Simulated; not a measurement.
# Run report: Al₂Cu₆Cl, single-point calculation (part 1 of 2)

Al₂Cu₆Cl (slab, 9 atoms in the cell), computed with DFT PBE+D3(BJ), scalar-relativistic, plane waves, PAW, PAW set soft_1, no spin polarisation.

The structure derives from a Materials Project entry. Figures and captions count atoms from 1; the log counts them from 0 in places.

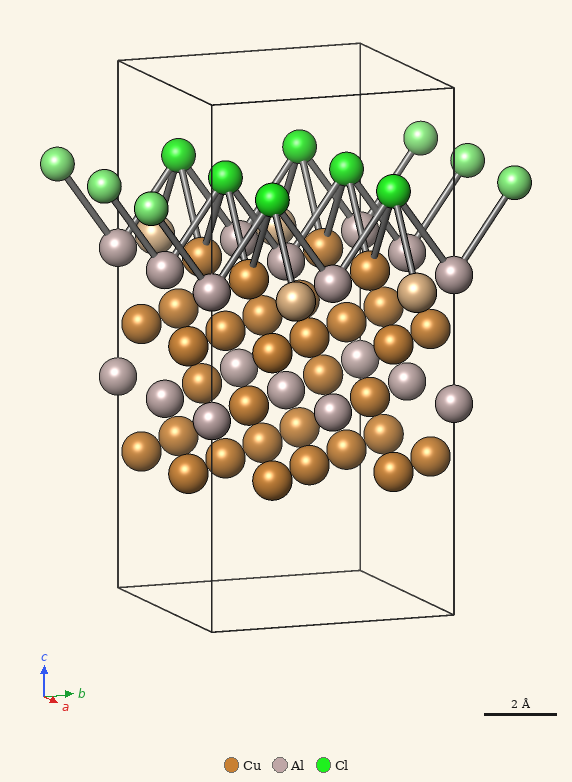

Fig. 1: The input geometry (ball-and-stick view of the 2 × 2 repeat of the cell, with the vacuum cut short, seen slightly off an axis; neighbours outside the cell are drawn fainter). An atom can appear more than once, as a periodic image.

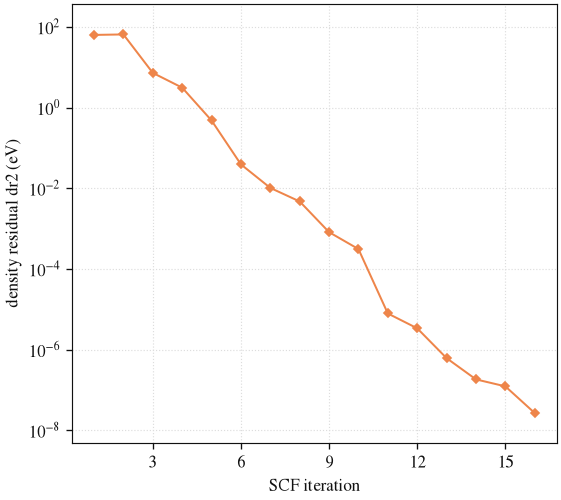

Fig. 2: Convergence of the self-consistent field: density residual dr2 against the SCF iteration. The residual falls almost steadily, with no more than small rises.

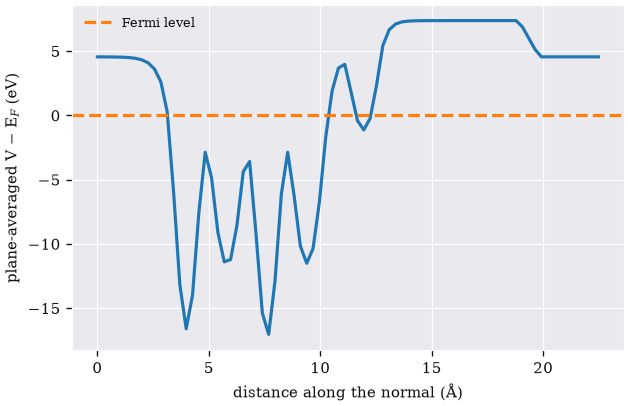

Fig. 3: Plane average of the electrostatic potential energy of an electron across the cell, from the Fermi level. The vacuum level lies 7.38 eV above the Fermi level on the upper side and 4.56 eV on the lower.

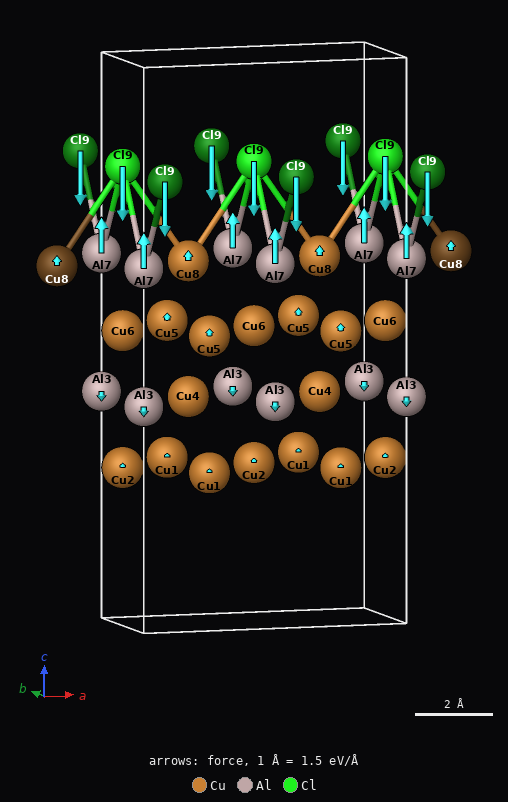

Fig. 4: Forces on the atoms as teal arrows (ball-and-stick view of the 2 × 1 repeat of the cell, with the vacuum cut short, seen slightly off an axis; neighbours outside the cell are drawn fainter; atoms are numbered from 1 in the order of the input); the smallest are left out. The largest act on Cl9 (2.24 eV/Å); Al7 (1.47 eV/Å). The geometry is not a stationary point of this energy.

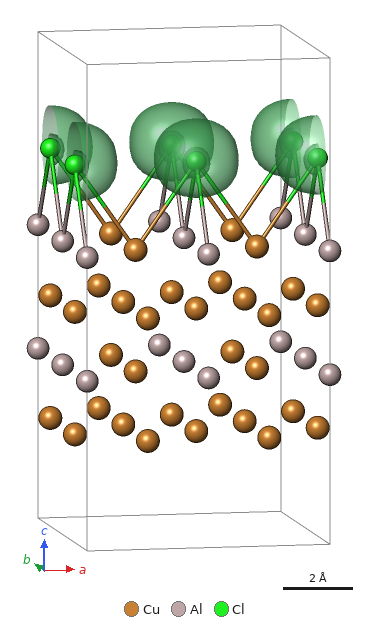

Fig. 5: Isosurface of the ELF at 0.7 (green), seen slightly off an axis. Only the valence region is drawn (cores and ρ < 0.01 e/Å³ removed). Sticks mark near contacts. Core electrons are frozen (PAW), so the fields are smoothed inside the atomic spheres.

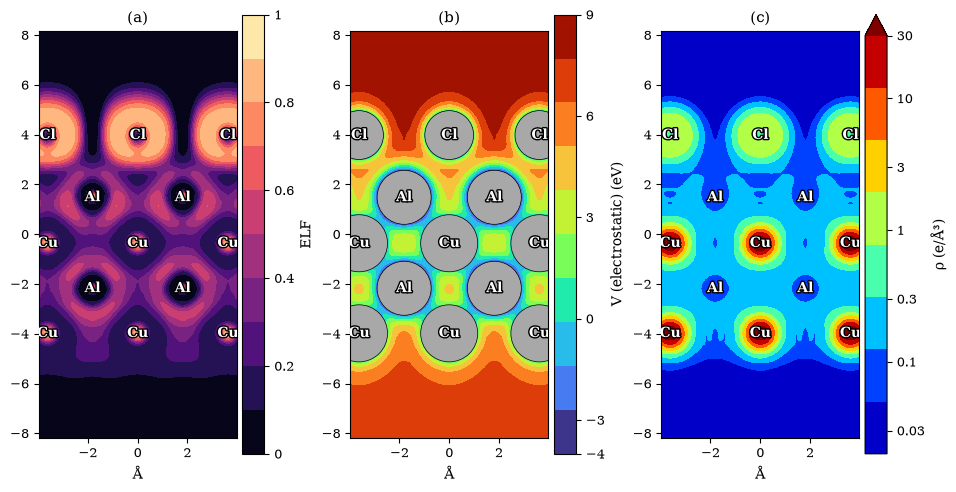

Fig. 6: (a) electron localisation function; (b) electrostatic potential energy of an electron; (c) valence electron density on the (100) plane of the calculation cell, a cut from vacuum to vacuum. Grey discs, where drawn, cover atomic cores. The density dies away to nearly zero in the vacuum. The strong features right at Cu lie inside the PAW spheres (semicore, d or f shells) and say nothing about bonding.

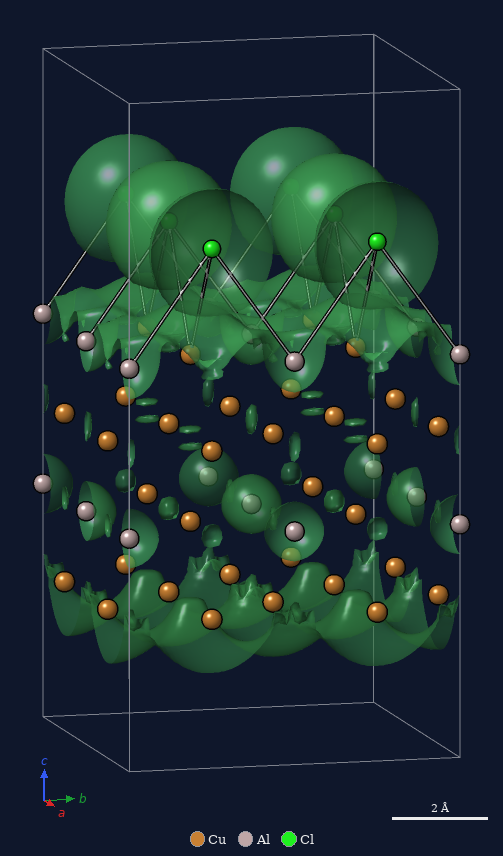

Fig. 7: Isosurface of the valence electron density at 0.15 e/Å³ (green), seen slightly off an axis. Sticks mark near contacts. At this value the density is joined into sheets; it holds about 95 % of the electrons treated as valence (semicore included). It is pinched off along the Al–Cl (3.09 Å) and Cu–Cl (3.14 Å) contacts. On the grid the lowest density along these lines, outside the cores, is 0.12 e/Å³ (Al–Cl, 3.09 Å) and 0.11 e/Å³ (Cu–Cl, 3.14 Å).

The input and output of the run follow.

Input file
```yaml
crystal:
  lattice:
    - [3.6239330457, 0.0, 0.0]
    - [0.0, 3.6239330457, 0.0]
    - [0.0, 0.0, 22.7658963889]
  atoms:
    - { symbol: Cu, position: [0.5, 0.0, 0.1757014058] }
    - { symbol: Cu, position: [0.0, 0.5, 0.1757014058] }
    - { symbol: Al, position: [0.0, 0.0, 0.2552926722] }
    - { symbol: Cu, position: [0.5, 0.5, 0.2552926722] }
    - { symbol: Cu, position: [0.5, 0.0, 0.3346731855] }
    - { symbol: Cu, position: [0.0, 0.5, 0.3346731855] }
    - { symbol: Al, position: [0.0, 0.0, 0.4157928257] }
    - { symbol: Cu, position: [0.5, 0.5, 0.4129186431] }
    - { symbol: Cl, position: [0.0, 0.5, 0.5256062043] }
basis:
  ecutwfc: 420
kpoints:
  mp_grid: { grid: [7, 7, 1] }
hamiltonian:
  xc: pbe
  pseudopotentials: { kind: paw, paw: { folder: soft_1 } }
  dispersion: d3bj
scf:
  occupations: { method: gaussian, width: 0.1 }
output:
  forces: true
  eigenvalues: true
  write_density: true
  write_potential: true
  elf: true
  volumetric_format: npy
efield:
  axis: 3
  dipole_correction: true
  ramp_width: 0.04
```

Launched with:
```bash
dft run input.yaml --threads 1 --pin off --max-ram 3072MiB --backend cpu --events-out ev --progress --plain --runs-dir out
```

What the program printed
```
Engine: dft, aarch64-unknown-linux-gnu
Pseudopotentials: kind: paw
Pseudopotential: Cu, paw, valence charge 19, recommended cutoff 420 eV (normal), [file]
Pseudopotential: Al, paw, valence charge 3, recommended cutoff 420 eV (normal), [file]
Pseudopotential: Cl, paw, valence charge 7, recommended cutoff 420 eV (normal), [file]
Functional definition: PBE
  parameter kappa = 0.804
  parameter beta = 0.06672455060314922
  exchange = pbe_x(kappa = kappa, mu = beta*pi^2/3)
  correlation = pbe_c(beta = beta)
Crystal: 9 atoms, lattice volume = 298.982 Å³
Basis set: ecut = 420 eV, 5805 PW (Γ), exchange–correlation on 50×50×320 points (8 copies of the dense FFT grid, shifted against one another)
Bands: 77, of which v1, the nominal top of the filled ones, is band 64 counted from 1 (63 counted from 0)
Symmetry: 4 space group operations
Space group: Pmm2 (ITA 25), of the structure as read, at distance tolerance 6.7e-5 Å
k-points: 16 of 49
Non-local potential: Cu, projectors of the file, l = 0: 3, l = 1: 2, l = 2: 3, l = 3: 1
Non-local potential: Al, projectors of the file, l = 0: 2, l = 1: 2, l = 2: 1
Non-local potential: Cl, projectors of the file, l = 0: 2, l = 1: 2, l = 2: 1
PAW form: soft (Blöchl's): semilocal exchange-correlation on the pseudo side does not see the compensation charge
PAW one-centre angular grid: Cu, 590 points (default); XC on 64 Gauss nodes
PAW one-centre angular grid: Al, 110 points (default); XC on 64 Gauss nodes
PAW one-centre angular grid: Cl, 110 points (default); XC on 64 Gauss nodes
Initial density: superposition of atomic densities (neutral atoms: chi_scale 0, normalization atom)
Initial wavefunctions: pseudopotential atomic-orbital guess
Functional: x = pbe(κ = 0.804, μ = 0.2195149727645171), c = pbe(β = 0.06672455060314922)
```

A run of the PBE+D3(BJ) single point behind this (9 atoms in its input) needed 75 s of wall time on one thread of Arm Neoverse V2, with a peak memory of 0.59 GiB. The host was shared, and the program was a development build.
